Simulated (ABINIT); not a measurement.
**Positron calculation of TiNb (part 1 of 2)**

System: TiNb (P1, 4 atoms in the cell).
Method: Kohn-Sham DFT of a periodic cell, PBEsol, JTH PAW PBE v2.0, no spin polarisation (ABINIT 10.8.3).

The structure derives from a Materials Project entry.

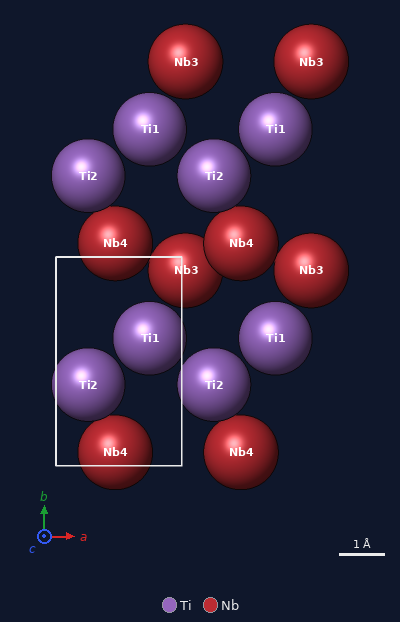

The structure as given in the input (spheres-only view of the cell of the calculation, repeated 2 × 2 × 1, along the c axis; atoms are numbered from 1 in the order of the input). An atom can appear more than once, as a periodic image.

Input
```
# Datasets
ndtset 2

# Pseudopotentials
pp_dirpath "./"
pseudos "Ti.GGA_PBE-JTH.xml, Nb.GGA_PBE-JTH.xml"

# Structure
acell 3*1.0 Angstrom
rprim
    -1.6410044300     2.3180454500     0.0000000000
     0.0000000000     0.0000000000     4.6459459700
     4.9230132900     2.3180454500     0.0000000000
ntypat 2
znucl 22 41
natom 4
typat 1 1 2 2
chkprim 0
chksymtnons 0
tolsym 1.0e-6
xred
   0.7442215400   0.6109350900   0.2867085600
   0.2557784600   0.3890649100   0.7132914400
   0.0293551600   0.9351770000   0.0151298400
   0.4706448400   0.0648230000   0.4848701600

# Plane-wave basis
ecut 16.0
pawecutdg 32.0
pawovlp 30

# Exchange and correlation
ixc -116133

# SCF cycle
nstep 80

# Output
iomode 3
prteig 0
prtebands 0
prtwf 0

# Dataset 1: electrons
kptopt1 1
ngkpt1 6 4 4
nshiftk1 1
shiftk1 0.0 0.0 0.0
nband1 30
occopt1 3
tsmear1 0.2 eV
tolvrs1 1.0e-10
prtden1 1

# Dataset 2: positron in the electrons' density
positron2 1
ixcpositron2 11
getden2 1
kptopt2 0
nkpt2 1
kpt2 0.0 0.0 0.0
nband2 1
occopt2 2
occ2 1.0
posocc2 1.0
toldfe2 1.0e-7
nline2 10
nnsclo2 2
optforces2 0
optstress2 0
prtden2 0
```

Run as:
```bash
abinit run.abi > log 2>&1
```

The program's output
```
.Version 10.8.3 of ABINIT
 DATASET    1 : space group P1 (#  1); Bravais aP (primitive triclinic)
================================================================================
 Values of the parameters that define the memory need for DATASET  1.
     intxc =       0    ionmov =       0      iscf =      17    lmnmax =      18
     lnmax =       6     mgfft =      40  mpssoang =       3    mqgrid =    3001
     natom =       4  nloc_mem =       2    nspden =       1   nspinor =       1
    nsppol =       1      nsym =       1    n1xccc =       1    ntypat =       2
    occopt =       3   xclevel =       2
       mpw =        1470          nfft =       25600          nkpt =          52
 PAW method is used; the additional fine FFT grid is defined by:
   mgfftf=        54    nfftf =     77760
================================================================================
================================================================================

 DATASET    2 : space group P1 (#  1); Bravais aP (primitive triclinic)
================================================================================
 Values of the parameters that define the memory need for DATASET  2.
     intxc =       0    ionmov =       0      iscf =      17    lmnmax =      18
     lnmax =       6     mgfft =      40  mpssoang =       3    mqgrid =    3001
     natom =       4  nloc_mem =       2    nspden =       1   nspinor =       1
    nsppol =       1      nsym =       1    n1xccc =       1    ntypat =       2
    occopt =       2   xclevel =       2
       mpw =         732          nfft =       25600          nkpt =           1
 PAW method is used; the additional fine FFT grid is defined by:
   mgfftf=        54    nfftf =     77760
================================================================================
================================================================================

--------------------------------------------------------------------------------
------------- Echo of variables that govern the present computation ------------
--------------------------------------------------------------------------------
 -outvars: echo values of preprocessed input variables --------
            acell      1.8897261259E+00  1.8897261259E+00  1.8897261259E+00 Bohr
              amu      4.78800000E+01  9.29063800E+01
          chkprim           0
      chksymtnons           0
             ecut      1.60000000E+01 Hartree
           getden1          0
           getden2          1
                       outvar_i_n : Printing only first  50 k-points.
              ixc     -116133
      ixcpositron1          1
      ixcpositron2         11
           jdtset        1    2
                       outvar_i_n : Printing only first  50 k-points.
           kptopt1          1
           kptopt2          0
         kptrlatt        6    0    0      0    4    0      0    0    4
          kptrlen1     3.22021913E+01
          kptrlen2     3.00000000E+01
            natom           4
            nband1         30
            nband2          1
           ndtset           2
            ngfft          20      32      40
          ngfftdg          30      48      54
             nkpt1         52
             nkpt2          1
            nline1          4
            nline2         10
           nnsclo1          0
           nnsclo2          2
            nstep          80
             nsym           1
           ntypat           2
                       prtocc : prtvol=0, do not print more k-points.
           occopt1          3
           occopt2          2
        optforces1          2
        optforces2          0
        optstress1          1
        optstress2          0
        pawecutdg      3.20000000E+01 Hartree
          pawovlp      3.0000000000E+01
         positron1          0
         positron2          1
           prtden1          1
           prtden2          0
        prtebands           0
           prteig           0
            prtwf           0
            rprim     -1.6410044300E+00  2.3180454500E+00  0.0000000000E+00
                       0.0000000000E+00  0.0000000000E+00  4.6459459700E+00
                       4.9230132900E+00  2.3180454500E+00  0.0000000000E+00
           shiftk1     0.00000000E+00  0.00000000E+00  0.00000000E+00
           shiftk2     5.00000000E-01  5.00000000E-01  5.00000000E-01
          spgroup           1
           toldfe1     0.00000000E+00 Hartree
           toldfe2     1.00000000E-07 Hartree
           tolsym      1.00000000E-06
           tolvrs1     1.00000000E-10
           tolvrs2     0.00000000E+00
           tsmear1     7.34986444E-03 Hartree
           tsmear2     1.00000000E-02 Hartree
            typat      1  1  2  2
           useylm           1
                       outvars : Printing only first  50 k-points.
           xangst      1.9019920720E-01  2.3897428276E+00  2.8383714193E+00
                       3.0918096528E+00  2.2463480724E+00  1.8075745507E+00
                       2.6312455792E-02  1.0311825184E-01  4.3447818144E+00
                       1.6146919742E+00  2.2149271982E+00  3.0116415561E-01
            xcart      3.5942441096E-01  4.5159594555E+00  5.3637446261E+00
                       5.8426734772E+00  4.2449826403E+00  3.4158208530E+00
                       4.9723335147E-02  1.9486525457E-01  8.2104477060E+00
                       3.0513256090E+00  4.1856057933E+00  5.6911777305E-01
             xred      7.4422154000E-01  6.1093509000E-01  2.8670856000E-01
                       2.5577846000E-01  3.8906491000E-01  7.1329144000E-01
                       2.9355160000E-02  9.3517700000E-01  1.5129840000E-02
                       4.7064484000E-01  6.4823000000E-02  4.8487016000E-01
            znucl       22.00000   41.00000

================================================================================

 chkinp: Checking input parameters for consistency, jdtset=   1.

 chkinp: Checking input parameters for consistency, jdtset=   2.

================================================================================
== DATASET  1 ==================================================================

--- !DatasetInfo
iteration_state: {dtset: 1, }
dimensions: {natom: 4, nkpt: 52, mband: 30, nsppol: 1, nspinor: 1, nspden: 1, mpw: 1470, }
cutoff_energies: {ecut:  16.0, pawecutdg:  32.0, }
electrons: {nelect:   5.00000000E+01, charge:   0.00000000E+00, occopt:   3.00000000E+00, tsmear:   7.34986444E-03, }
meta: {optdriver: 0, ionmov: 0, optcell: 0, iscf: 17, paral_kgb: 0, }
...

 Real(R)+Recip(G) space primitive vectors, cartesian coordinates (Bohr,Bohr^-1):
 R(1)= -3.1010489  4.3804710  0.0000000  G(1)= -0.0806179  0.1712145  0.0000000
 R(2)=  0.0000000  0.0000000  8.7795655  G(2)=  0.0000000  0.0000000  0.1139009
 R(3)=  9.3031468  4.3804710  0.0000000  G(3)=  0.0806179  0.0570715  0.0000000
 Unit cell volume ucvol=  4.7704841E+02 bohr^3
 Angles (23,13,12)=  9.00000000E+01  1.00081839E+02  9.00000000E+01 degrees

 Coarse grid specifications (used for wave-functions):

 getcut: wavevector=  0.0000  0.0000  0.0000  ngfft=  20  32  40
         ecut(hartree)=     16.000   => boxcut(ratio)=   2.02419

 Fine grid specifications (used for densities):

 getcut: wavevector=  0.0000  0.0000  0.0000  ngfft=  30  48  54
         ecut(hartree)=     32.000   => boxcut(ratio)=   2.06341

--- Pseudopotential description ------------------------------------------------
- pspini: atom type   1  psp file is ./Ti.GGA_PBE-JTH.xml
 Pseudopotential format is: paw10
 basis_size (lnmax)=  6 (lmn_size= 18), orbitals=   0   0   1   1   2   2
 Spheres core radius: rc_sph= 2.30802695
 Shapefunction is BESSEL type: shapef(r,l)=aa(1,l)*jl(q(1,l)*r)+aa(2,l)*jl(q(2,l)*r)
 Radius for shape functions =  2.01037111
 Compensation charge density is not taken into account in XC energy/potential

- pspini: atom type   2  psp file is ./Nb.GGA_PBE-JTH.xml
 Pseudopotential format is: paw10
 basis_size (lnmax)=  6 (lmn_size= 18), orbitals=   0   0   1   1   2   2
 Spheres core radius: rc_sph= 2.22094190
 Shapefunction is BESSEL type: shapef(r,l)=aa(1,l)*jl(q(1,l)*r)+aa(2,l)*jl(q(2,l)*r)
 Radius for shape functions =  1.90969629
 Compensation charge density is not taken into account in XC energy/potential

   4.11551360E+03                                ecore*ucvol(ha*bohr**3)
--------------------------------------------------------------------------------

================================================================================

--- !BeginCycle
iteration_state: {dtset: 1, }
solver: {iscf: 17, nstep: 80, nline: 4, wfoptalg: 10, }
tolerances: {tolvrs: 1.00E-10, }
...

     iter   Etot(hartree)      deltaE(h)  residm     nres2
 ETOT  1  -229.53161179960    -2.295E+02 8.151E+00 1.544E+01
 ETOT  2  -232.20649940649    -2.675E+00 1.260E-01 1.651E+01
 ETOT  3  -232.17610161753     3.040E-02 5.739E-02 3.559E+00
 ETOT  4  -232.18161937552    -5.518E-03 2.538E-02 4.340E+00
 ETOT  5  -232.16946873674     1.215E-02 1.251E-02 1.143E-01
 ETOT  6  -232.17010081976    -6.321E-04 5.815E-03 8.095E-02
 ETOT  7  -232.16999315913     1.077E-04 2.364E-03 1.493E-02
 ETOT  8  -232.16996116182     3.200E-05 3.546E-03 4.735E-04
 ETOT  9  -232.16996609693    -4.935E-06 9.915E-04 2.468E-04
 ETOT 10  -232.16996568089     4.160E-07 1.508E-03 2.269E-05
 ETOT 11  -232.16996575583    -7.494E-08 1.529E-03 4.332E-06
 ETOT 12  -232.16996577255    -1.672E-08 1.577E-03 1.438E-06
 ETOT 13  -232.16996578311    -1.057E-08 1.260E-03 9.717E-08
 ETOT 14  -232.16996579283    -9.720E-09 1.166E-03 1.056E-08
 ETOT 15  -232.16996580020    -7.361E-09 7.596E-04 2.240E-09
 ETOT 16  -232.16996580572    -5.521E-09 6.461E-04 1.066E-09
 ETOT 17  -232.16996580991    -4.197E-09 3.733E-04 7.298E-11

 At SCF step   17       nres2   =  7.30E-11 < tolvrs=  1.00E-10 =>converged.

 Cartesian components of stress tensor (hartree/bohr^3)
  sigma(1 1)= -2.85200491E-04  sigma(3 2)=  7.77700494E-06
  sigma(2 2)= -2.31093065E-04  sigma(3 1)= -1.12488051E-04
  sigma(3 3)= -3.02746306E-04  sigma(2 1)= -1.41600247E-06

--- !ResultsGS
iteration_state: {dtset: 1, }
comment   : Summary of ground state results
lattice_vectors:
- [ -3.1010489,   4.3804710,   0.0000000, ]
- [  0.0000000,   0.0000000,   8.7795655, ]
- [  9.3031468,   4.3804710,   0.0000000, ]
lattice_lengths: [   5.36703,    8.77957,   10.28285, ]
lattice_angles: [ 90.000, 100.082,  90.000, ] # degrees, (23, 13, 12)
lattice_volume:   4.7704841E+02
convergence: {deltae: -4.197E-09, res2:  7.298E-11, residm:  3.733E-04, diffor: null, }
etotal    :  -2.32169966E+02
entropy   :   0.00000000E+00
fermie    :   3.91782229E-01
cartesian_stress_tensor: # hartree/bohr^3
- [ -2.85200491E-04,  -1.41600247E-06,  -1.12488051E-04, ]
- [ -1.41600247E-06,  -2.31093065E-04,   7.77700494E-06, ]
- [ -1.12488051E-04,   7.77700494E-06,  -3.02746306E-04, ]
pressure_GPa:   8.0323E+00
xred      :
- [  7.4422E-01,   6.1094E-01,   2.8671E-01, Ti]
- [  2.5578E-01,   3.8906E-01,   7.1329E-01, Ti]
- [  2.9355E-02,   9.3518E-01,   1.5130E-02, Nb]
- [  4.7064E-01,   6.4823E-02,   4.8487E-01, Nb]
cartesian_forces: # hartree/bohr
- [ -6.61206972E-03,  -3.22264081E-03,  -5.40157322E-02, ]
- [  5.36719341E-02,   2.97721754E-02,   6.20162464E-02, ]
- [ -3.21321528E-02,  -2.75092414E-02,   2.58274598E-02, ]
- [ -1.49277116E-02,   9.59706763E-04,  -3.38279741E-02, ]
force_length_stats: {min:   3.69876931E-02, max:   8.72529298E-02, mean:   5.70789663E-02, }
...

 Integrated electronic density in atomic spheres:
 ------------------------------------------------
 Atom  Sphere_radius  Integrated_density
    1        2.30803         10.39853705
    2        2.30803         10.51079753
    3        2.22094         10.26475080
    4        2.22094         10.45616635

================================================================================

 ----iterations are completed or convergence reached----

 Mean square residual over all n,k,spin=   12.282E-07; max=  37.332E-05
 reduced coordinates (array xred) for    4 atoms
       0.744221540000      0.610935090000      0.286708560000
       0.255778460000      0.389064910000      0.713291440000
       0.029355160000      0.935177000000      0.015129840000
       0.470644840000      0.064823000000      0.484870160000
 rms dE/dt=  3.2425E-01; max dE/dt=  4.7424E-01; dE/dt below (all hartree)
    1      -0.006385188224      0.474236984884      0.075626099315
    2       0.036025620986     -0.544473369099     -0.629737677095
    3       0.020862535757     -0.226751547655      0.419429929627
    4      -0.050493053271      0.296997240787      0.134667084607
```

Time and hardware: the ABINIT run behind this (4 atoms in its input) needed 74 s (wall time) on one thread of Intel Xeon 6975P-C (Granite Rapids). The host was shared, so the time is rough.
